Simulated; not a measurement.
# Relaxation around H on the O site in LaOF

H on the O site in LaOF, a crystal with space group P4/nmm: charge state +2, in a supercell of 24 atoms whose total spin moment was set to 1 μB. The atoms were relaxed with PBEsol.

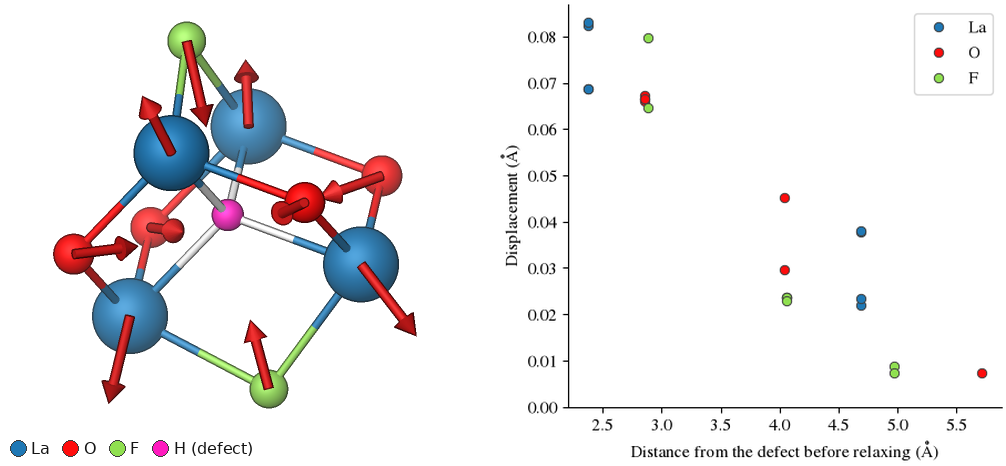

Left: the surroundings of the defect before relaxing, with arrows 18 times as long as the displacements. Right: how far each other atom moves.

The nearest neighbours of the H atom are four La. Their distance from it grows from 2.37 to 2.44 Å on average. The largest displacement of another atom is 0.08 Å; beyond 4.0 Å, half the shortest distance between a defect and its periodic image, no atom moves by more than 0.04 Å.

Cost of the run (relaxation of atoms, PBEsol, spin-polarised, La8HO7F8, 24 atoms, charge +2, k-mesh 1×1×1, cutoff 420 eV): 49 s of wall time on 2 threads of Arm Neoverse V2, shared host.
